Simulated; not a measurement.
# Charge state −1 of Te_O in RbIO3 (R3m), part 2 of 2

One charge state (−1) of a substitutional impurity in RbIO3 (R3m), run in a cell of 60 host atoms with 1 O taken out and 1 Te put in.

Plane-wave PAW DFT, PBEsol; relaxation and single points of a defect supercell at fixed charge in a uniform background.

So far: Set-up; Relaxation, PBEsol.

**2. Relaxation, PBEsol (continued)**

Level of this step: plane-wave PAW DFT, PBEsol; relaxation of all atoms of a defect supercell at fixed charge in a uniform background.

The steps of the relaxation:

| step | energy less that of the first step (eV) | largest force component (eV/Å) |
| --- | --- | --- |
| 1 | 0.0000 | 32.7196 |
| 2 | -8.8198 | 5.6549 |
| 3 | -11.6600 | 2.7782 |
| 4 | -12.7275 | 0.6785 |
| 5 | -13.0556 | 0.5414 |
| 6 | -13.1717 | 0.2636 |
| 7 | -13.2089 | 0.3277 |
| 8 | -13.2150 | 0.3937 |
| 9 | -13.1704 | 0.6548 |
| 10 | -13.2609 | 0.1296 |
| 11 | -13.2399 | 0.2811 |
| 12 | -13.2664 | 0.0653 |
| 13 | -13.2675 | 0.0247 |
| 14 | -13.2666 | 0.0500 |
| 15 | -13.2677 | 0.0078 |

Relaxation steps 9, 11, 14 were tried and not accepted.

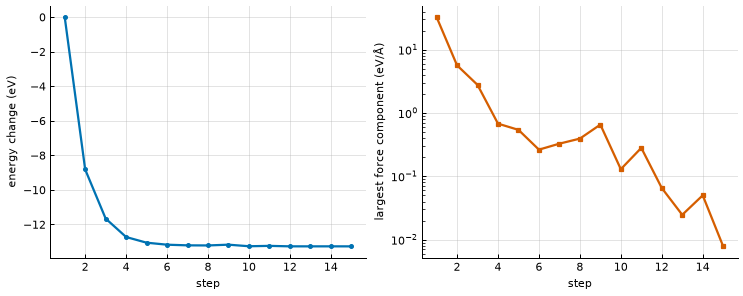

Energy and largest force along the relaxation.

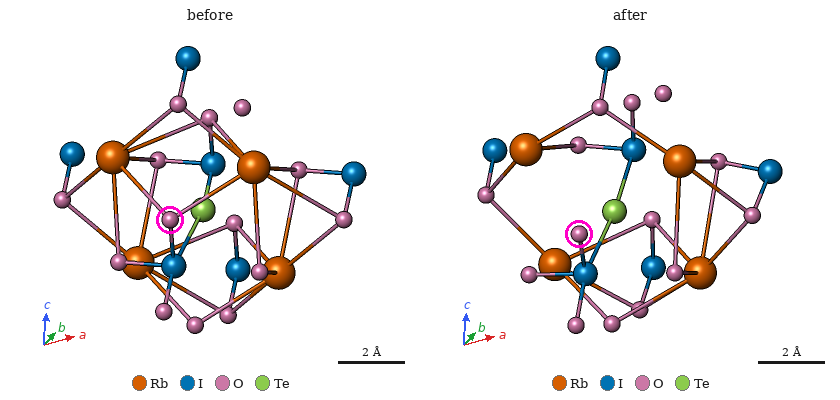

Before and after: the atoms that start within 5 Å of the centre. O52, which moves most, is ringed if it is among them. Bonds to atoms that aren't drawn are left out.

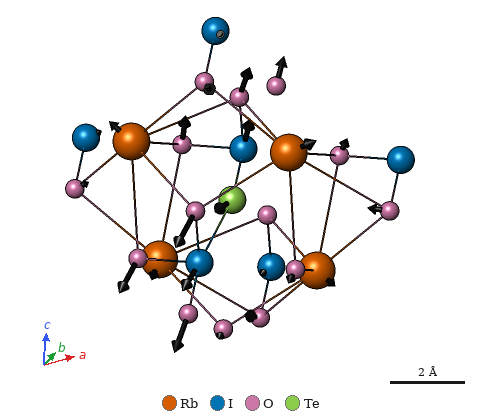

Displacements in the relaxation from the typed sites near the centre, exaggerated, the mean shift taken out; the longest in the cell stands for 0.81 Å. Bonds to atoms that aren't drawn are left out.

The atoms that moved most (Å, from the sites as typed, ahead of the random displacement, the mean shift of all atoms taken out):

| atom | dx | dy | dz | length |
| --- | --- | --- | --- | --- |
| O52 | -0.509 | -0.342 | -0.522 | 0.805 |
| O43 | -0.420 | -0.349 | -0.437 | 0.699 |
| O58 | -0.403 | -0.413 | -0.307 | 0.654 |
| I40 | -0.315 | -0.238 | -0.351 | 0.528 |
| O53 | 0.361 | 0.267 | 0.275 | 0.527 |
| O24 | 0.331 | 0.165 | 0.325 | 0.493 |
| O44 | 0.389 | 0.222 | 0.199 | 0.490 |
| I41 | 0.367 | 0.213 | 0.235 | 0.485 |

The largest force component ends at 0.0078 eV/Å, within the tolerance of 0.02 eV/Å. The energy fell by 13.27 eV, counted from the randomly displaced start.

Neighbours of Te59 at the end:

```
atom  distance (Å)
 I41         2.705
 I40         2.790
Rb34         3.383
 Rb5         3.394
Rb31         3.401
 O46         3.416
Rb32         3.419
 O52         3.440
 O53         3.445
 O43         3.454
 O23         3.464
 O44         3.472
```

**3. Single point on the relaxed structure**

Defect states can disperse in a cell of this size, so the energy is taken again at a 2×2×2 shifted mesh, on the relaxed structure. This run also reports how far each state near the gap is spread, and the spin density at the nuclei.

The sampling is now a 2×2×2 shifted mesh.

The input, qm1_M1.point/input.yaml:

```yaml
crystal:
  checkpoint: "../qm1_M1.relax.run"
  host: checkpoint
total_charge: -1
basis:
  ecutwfc: 420
  xc_grid: 2
hamiltonian:
  xc: pbesol
kpoints:
  mp_grid: { grid: [2, 2, 2], shift: [0.5, 0.5, 0.5] }
magnetization:
  spin_polarized: true
  initial_magnetization: 1
  spin_locking: { lock_magnetization: hard }
scf:
  occupations: { method: fermi_dirac, width: 0.01 }
  max_iter: 80
output:
  forces: true
  eigenvalues: true
  charged_corrections:
    epsilon: [4.11, 4.11, 3.51]
    static_epsilon: [9.15, 9.15, 7.48]
    defect_position: [0.51961, 0.371922, 0.666352]
  eigenstates: { localisation: true }
  populations: true
  efg: {}
  band_densities: [{ bands: [v1, v1] }, { bands: [c1, c1] }]
  write_density: true
  write_potential: true
  volumetric_format: npy
checkpoint:
  read: "../qm1_M1.relax.run"
  write: "../qm1_M1.point.run"
  compress: false
  write_wavefunctions: false
  write_every: 100000
```

Run with:

```sh
dft run input.yaml --threads 4 --pin off --max-ram 7536MiB --backend cpu --events-out ev --progress --plain --runs-dir out
```

Numbers of over 12 decimals in the logs are rounded to 6 here.

The log of the run:

```text
[...]
crystal.checkpoint: the structure is that of <dir>, a `relax` run, at its step 15: its result, under pbesol at a charge of -1 e; 60 atoms read, 0 with a starting moment; crystal.structure_sha256 for this input is
Rb, Te, I: output.efg is read without spin–orbit coupling, which moves field gradients at and beside such atoms by some per cent and up to a factor of two; PAW files take it under magnetization.noncollinear and magnetization.spin_orbit
[...]
Crystal: 60 atoms, lattice volume = 1080.247 Å³
Basis set: ecut = 420 eV, 21113 PW (Γ), exchange–correlation on 144×144×180 points (8 copies of the dense FFT grid, shifted against one another)
Bands: 330, of which v1, the nominal top of the filled ones, is band 270 counted from 1 (269 counted from 0)
Symmetry: 1 space group operations
[...]
k-points: 4 of 8 (time reversal used)
[...]
Stability of the state it starts from, as read at its close in the collinear treatment: not read negative (Ritz values of 1 − χ₀K, real part plus size of imaginary part, from 1.1 to 1.3, by its mixing steps under no symmetry); [...]
Starting moments: Σ|m| = 1 μB on 60 of 60 sites; this step starts from the density that it was given
[...]
iter 1 solved again at ethr=1.15e-6 eV; its pass at ethr=3.10e-3 eV (dr2=6.20e-3 eV) is discarded
[...]
SCF iter   9: F=-154280.313309 eV  HF=-154280.313309 eV  |F-HF|=2.10e-9  |Δ(HF+E_count)|=   1.09e-8  Δρ=3.44e-7 (↑3.44e-7 ↓3.42e-7)  dr2=4.98e-9  dr2_m=6.34e-11  M=1.000 μB ∫|m|=1.060 μB  ethr=2.73e-12  ⟨swp⟩=7.8  Hψ=13742  notcnv=0
SCF 1 converged in 9 iterations: F = -154280.313309 eV  dr2 = 4.98e-9
[...]
SCF converged after 9 iterations
[...]
Magnetization: 1.0000 μB (270.0000 up, 269.0000 down)
Absolute magnetization: 1.0628 μB (∫|ρ↑−ρ↓|, with the PAW one-centre terms)
[...]
Per-site moments (μB) at R_I (Å): [(0.000312671, 1.161631), (2.159375396067212e-5, 1.206044), (0.000108052, 1.206023), [... 57 left out ...]
Free energy (F): -154280.313309 eV
[...]
Internal energy: -154280.313309 eV  (E = F + TS)
E sigma→0 (E₀):  -154280.313309 eV
Entropy (-TS):   -0.000000 eV (-0.000 meV/atom)
Fermi energy:    8.331061 (↑ 8.394543, ↓ 7.625015) eV
[...]
--- Forces (eV/Å), atoms counted from 1 ---
  atom   1  Rb     0.00090214     0.00482549    -0.00153693
  atom   2  Rb    -0.00134390     0.00131150    -0.00059255
  [... 2 atoms left out ...]
  atom   5  Rb     0.00333268     0.00112269    -0.00312520
  [... 26 atoms left out ...]
  atom  32  Rb     0.00306807     0.00452632     0.00016398
  [... 1 atom left out ...]
  atom  34  Rb     0.00175742    -0.00583940    -0.00316448
  [... 5 atoms left out ...]
  atom  40  I      0.06482451     0.07734029     0.04917536
  atom  41  I      0.00306919     0.08447517    -0.01577741
  [... 2 atoms left out ...]
  atom  44  O      0.01409968    -0.00913338     0.01235199
  [... 2 atoms left out ...]
  atom  47  O     -0.00872716    -0.00455533     0.02092336
  [... 5 atoms left out ...]
  atom  53  O      0.03316228    -0.05735207     0.05043596
  atom  54  O     -0.01672238    -0.11714243     0.01954569
  [... 4 atoms left out ...]
  atom  59  Te    -0.05058784    -0.03552543    -0.04406733
  [... 1 atom left out ...]
  max |Σ_I F_I| component: 2.40e-5 eV/Å
--- PAW observables at the nuclei: V_zz in 10²¹ V/m², potentials from the cell's mean, atoms counted from 1 ---
  [... 8 lines on atoms farther from the defect left out ...]
  atom   5  Rb V_zz =    +2.028017   η = 0.3914   by run symmetry: allowed
            electrostatic potential = -5308.124937 V   contact ρ = 361342.712775 e/Å³   contact ρ_s (e/Å³): all electrons +0.012993, valence +0.012933
  [... 52 lines on atoms farther from the defect left out ...]
  atom  32  Rb V_zz =    +2.215686   η = 0.8381   by run symmetry: allowed
[...]
atom  34  Rb V_zz =    +2.963063   η = 0.5997   by run symmetry: allowed
[...]
atom  40  I  V_zz =   +34.705527   η = 0.3170   by run symmetry: allowed
[...]
atom  41  I  V_zz =   -72.885496   η = 0.5924   by run symmetry: allowed
[...]
atom  44  O  V_zz =   +16.070735   η = 0.1682   by run symmetry: allowed
[...]
atom  47  O  V_zz =   +13.597026   η = 0.0949   by run symmetry: allowed
[...]
atom  53  O  V_zz =   +16.245417   η = 0.2308   by run symmetry: allowed
[...]
atom  54  O  V_zz =   +14.743362   η = 0.1863   by run symmetry: allowed
[...]
atom  59  Te V_zz =   +78.583587   η = 0.0768   by run symmetry: allowed
[...]
F Makov-Payne    = n/a  (the rows are of the electrons' constant alone; dft place-levels tells what screens the charge)
[...]
--- Band table (eV; the first three rows and the last of 8) ---
[...]
[... further k-points left out ...]
--- Löwdin populations: 60 sites ---
  site symbol       q [e]    m [muB]
     0     Rb      8.2279     0.0003
     1     Rb      8.2335     0.0003
  [... 2 atoms left out ...]
     4     Rb      8.2505     0.0012
  [... 26 atoms left out ...]
    31     Rb      8.2471     0.0028
  [... 1 atom left out ...]
    33     Rb      8.2512     0.0015
  [... 5 atoms left out ...]
    39      I     14.8898     0.1808
    40      I     15.1849     0.2013
  [... 2 atoms left out ...]
    43      O      6.9062     0.0227
  [... 2 atoms left out ...]
    46      O      6.9011     0.0002
  [... 5 atoms left out ...]
    52      O      6.8986     0.0269
    53      O      6.9036     0.0056
  [... 4 atoms left out ...]
    58     Te     16.5114     0.1016
  [... 1 atom left out ...]
  spilling = 0.009621 (of n_electrons = 539.000000)
--- Band densities, each state counted as filled ---
  window                                       electrons  max residual (eV)  cut levels
  bands: [v1, v1]                    1.000000 + 1.000000             3.7e-4           0
  bands: [c1, c1]                    1.000000 + 1.000000             2.1e-4           0
```

Run time: 2 min. Hardware: 4 threads of Intel Xeon 6975P-C (Granite Rapids), shared host; peak memory 6.7 GiB; 7.7 min of CPU time.

Under PBEsol at a 2×2×2 shifted mesh the largest force component on this structure is 0.13 eV/Å, so it isn't at rest in these settings.

From eigenstates.tsv, first k-point; energies on the run's zero. The participation number counts the atoms that a state is spread over, of 60; bands count from 0.

```
spin  band  energy (eV)  occupation  participation  largest share on  share
down   263        5.519        1.00           13.5               O30   0.15
down   264        5.633        1.00           17.5               O30   0.16
down   265        5.827        1.00           25.5               O30   0.09
down   266        6.262        1.00           12.6              Te59   0.16
down   267        6.756        1.00            2.3              Te59   0.65
down   268        6.843        1.00            2.4              Te59   0.63
down   269        8.391        0.00           14.9               I40   0.14
down   270        8.964        0.00           31.1               I41   0.09
down   271        9.003        0.00           36.0                I7   0.06
down   272        9.106        0.00           31.1                I8   0.08
down   273        9.602        0.00           36.5               I41   0.05
  up   264        5.598        1.00           17.3               O30   0.16
  up   265        5.784        1.00           28.1               O30   0.08
  up   266        6.168        1.00           13.8              Te59   0.14
  up   267        6.698        1.00            2.3              Te59   0.65
  up   268        6.783        1.00            2.4              Te59   0.64
  up   269        8.179        1.00           12.7               I40   0.16
  up   270        8.928        0.00           27.4               I41   0.11
  up   271        8.968        0.00           33.9                I9   0.07
  up   272        9.087        0.00           32.1                I8   0.08
  up   273        9.576        0.00           35.3               I41   0.06
  up   274        9.779        0.00           31.5               I41   0.07
```

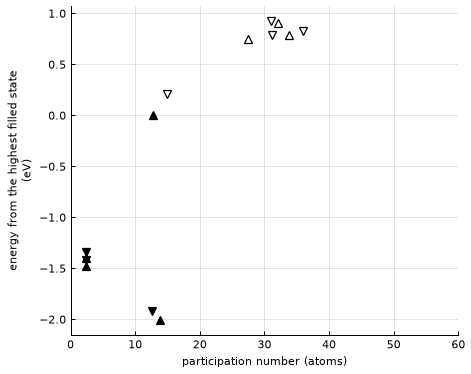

States next to the filling edge at the first k-point: energy against spread. Filled marks are occupied, open marks empty; triangles up and down are the spins.

Under PBEsol at the first k-point of a 2×2×2 shifted mesh, the highest filled state is spin up, spread over 13 of 60 atoms, and the lowest empty one, 0.21 eV above it, is spin down, spread over 15 of 60 atoms.

Valence electrons by atom (Löwdin), nearest atoms first, with the excess over far atoms of the same element, which can also hold differences between inequivalent host sites (the log counts sites from 0):

```csv
atom,distance from the centre (Å),electrons,excess
Te59,0.45,16.511,-
I41,2.31,15.185,0.542
O54,3.18,6.904,-0.010
O44,3.19,6.906,-0.007
I40,3.21,14.890,0.246
O53,3.22,6.899,-0.015
Rb5,3.23,8.251,0.020
O47,3.37,6.901,-0.012
```

The largest moments in the atoms' spheres: O58 0.08, Te59 0.06, I41 0.05, I40 0.04, O52 0.03, O43 0.03 μB.

Isotropic hyperfine couplings from the contact spin densities (Fermi contact term with core polarisation, no dipolar part), the largest:

| atom | isotope | distance from the centre (Å) | contact spin density (e/Å³) | A (MHz) |
| --- | --- | --- | --- | --- |
| Te59 | 125Te | 0.45 | 6.01 | -1266.6 |
| I40 | 127I | 3.21 | 2.09 | 278.9 |
| I12 | 127I | 4.62 | 0.732 | 97.6 |
| I41 | 127I | 2.31 | 0.689 | 91.9 |
| O58 | 17O | 5.12 | 0.860 | -77.2 |
| O60 | 17O | 4.76 | 0.837 | -75.2 |
| I42 | 127I | 5.24 | 0.260 | 34.7 |
| O30 | 17O | 4.25 | 0.216 | -19.4 |
| O28 | 17O | 4.19 | 0.121 | -10.9 |
| O23 | 17O | 3.61 | 0.113 | -10.2 |

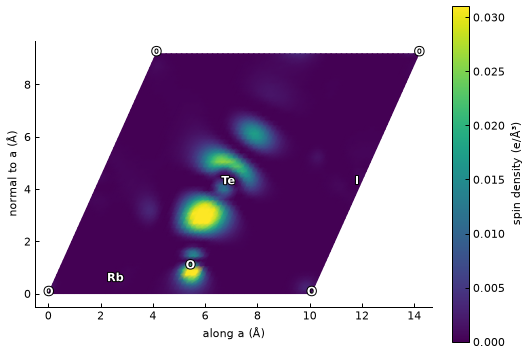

Spin density in the ab plane at fractional z = 0.666, through the centre, with atoms of Rb and I and O and Te within 0.45 Å of it.

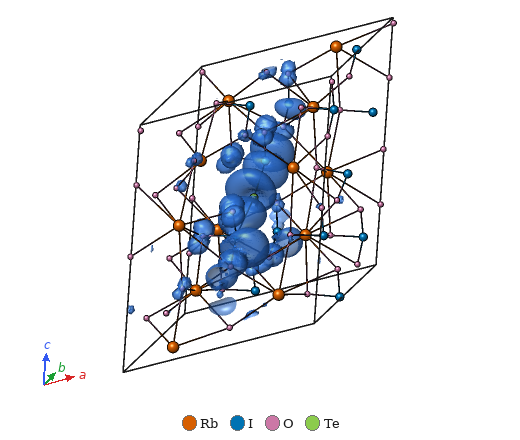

Surface of spin density = 0.0054 e/Å³, which holds about 70 % of the integral of its size. Bonds to atoms that aren't drawn are left out.

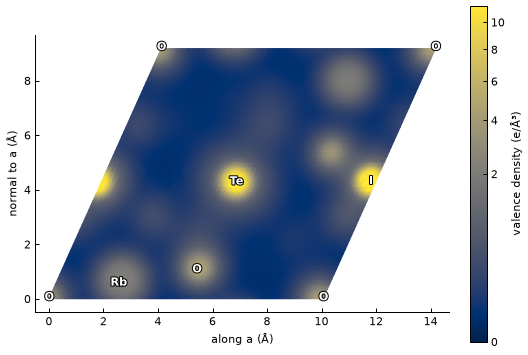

Valence density in the ab plane at fractional z = 0.666, through the centre, with atoms of Rb and I and O and Te within 0.45 Å of it. It is the smooth field of the valence electrons, not physical close to the nuclei. The colour scale is stretched toward low values.

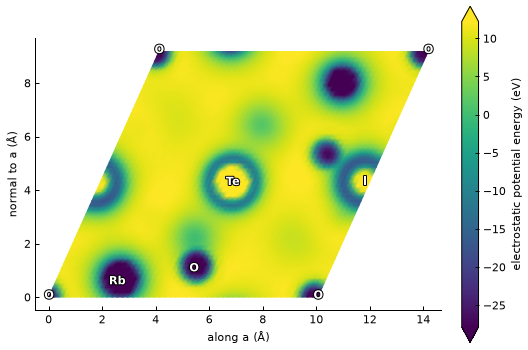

Electrostatic potential energy in the ab plane at fractional z = 0.666, through the centre, with atoms of Rb and I and O and Te within 0.45 Å of it. With pseudopotentials it is smooth inside the atoms' cores, unlike the true potential.

**4. What came out**

```yaml
charge: −1
total_moment: 1.00 μB, locked in the input
energy_gained_in_the_first_finished_relaxation_of_this_state_as_set_up: 13.27 eV, from the randomly displaced start
largest_displacement_from_the_ideal_sites: 0.81 Å
neighbours_of_te59: I 2.71, I 2.79, Rb 3.38, Rb 3.39, Rb 3.40, O 3.42, Rb 3.42, O 3.44, O 3.44, O 3.45, O 3.46, O 3.47 Å
move_of_te59_off_its_site: 0.44 Å
highest_filled_state_at_the_first_k_point: spin up, spread over 13 of 60 atoms
lowest_empty_state_at_the_first_k_point: 0.21 eV above it, spin down, spread over 15 of 60 atoms
largest_contact_hyperfine_coupling: -1267 MHz (125Te, Te59)
```

In words: At charge −1 the cell relaxes by 13.27 eV from its start (a figure that depends in part on that start) in its first finished relaxation; after the last one (PBEsol) atoms stand up to 0.81 Å from the ideal sites; at the first k-point the highest filled state is spread over 13 of 60 atoms and the lowest empty one lies 0.21 eV above it. The energy fell by 13.268 eV from the randomly displaced start; against the sites as typed, O52 ends farthest off, by 0.81 Å, once the mean shift is taken out. Limits: PBEsol makes the gap too small and tends to spread out bound carriers; spin–orbit coupling, which can matter with heavy atoms, is left out; force components of up to 0.13 eV/Å remain in a run at the final settings.

[Logs are printed without paths, hosts, clocks, repeated set-up lines and the standing remarks that a program may print on its own settings, such as how far it seeks lower states.]

[Hosts, paths, dates, database ids (printed as entryN), source tags and the programs' standing remarks are cut or masked in the printed files.]

[A defect's name tells the site on which it was built; relaxed atoms can leave that site.]

[For some hosts the program warned that the k-mesh of the response run may be too coarse for force constants and the static dielectric constant; such warnings are not shown here.]
